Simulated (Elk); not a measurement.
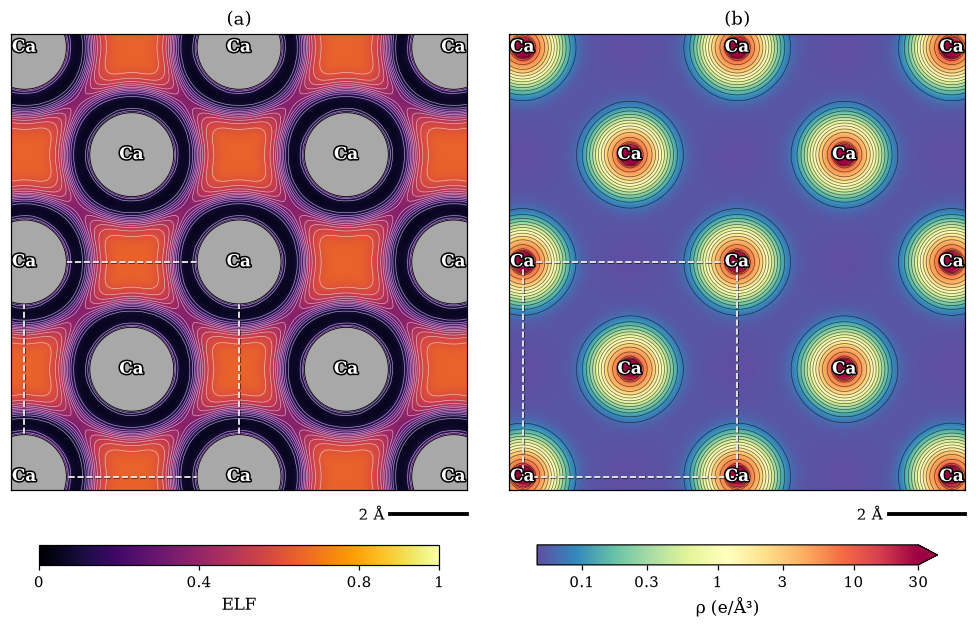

Figure 1: Ca. (a) ELF; (b) electron density on the (010) plane of the conventional cell. Grey discs cover the atomic cores in the ELF map.

Space group Fm-3m.

Method: Elk Kohn-Sham DFT of a periodic cell, PBE, APW+lo with extra local orbitals (Elk).

The calculation treats all electrons.

Question: Describe what can be read from this map.

Answer: Atoms in the plane: Ca.
Ca–Ca (3.95 Å): the density is about 0.05 e/Å³ at the midpoint; the ELF is about 0.35 at the midpoint; no localised pair shows between them.
Between the atoms the lowest density in this plane is 0.05 e/Å³.

The PBE single point behind this needed 16 s of wall time on 4 threads of Arm Neoverse N1. Command: `OMP_NUM_THREADS=4 elk`. The host was shared with other jobs, which can slow a run.
